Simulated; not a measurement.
# The refractive index n and extinction coefficient k of AlN

AlN (space group F4̄3m, No. 216), with a = 4.368 Å. The run used PBE, for independent particles, on a mesh of 10 × 10 × 10 k-points, with Gaussian lines of 0.47 eV full width. The curves follow from the dielectric function.

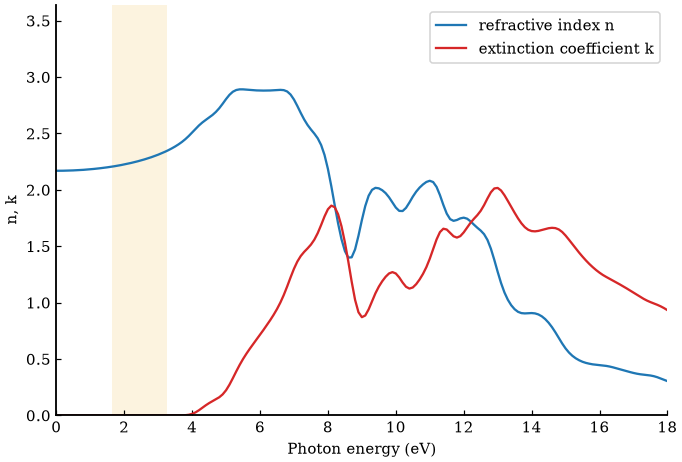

Far below the gap n is 2.17, and at 3 eV it has grown to 2.31. The smallest vertical gap on the mesh is 4.19 eV. n is largest at 5.4 eV, with 2.89. k, which sets how fast the wave dies away, is largest at 13.0 eV (2.02). Visible light is shaded. All of it lies below the calculated gap, so a perfect crystal would be colourless at this level.

Weak waves in the curves can still stem from the k-mesh. Excitons, which would raise the index near the gap, are left out. Local fields are left out too. The smallest gap of all, 3.51 eV on the mesh, is indirect; the weak absorption that sets in there needs phonons and is missing here. PBE as a rule gives too small a gap, and with it too large a refractive index. AlN normally takes another structure (P6₃mc).

Cost of the run (SCF and optical response, PBE, AlN, 2 atoms, k-mesh 9×9×9, cutoff 420 eV, dense mesh 10×10×10): 0.81 s of wall time on 16 threads of Arm Neoverse V2, shared host.
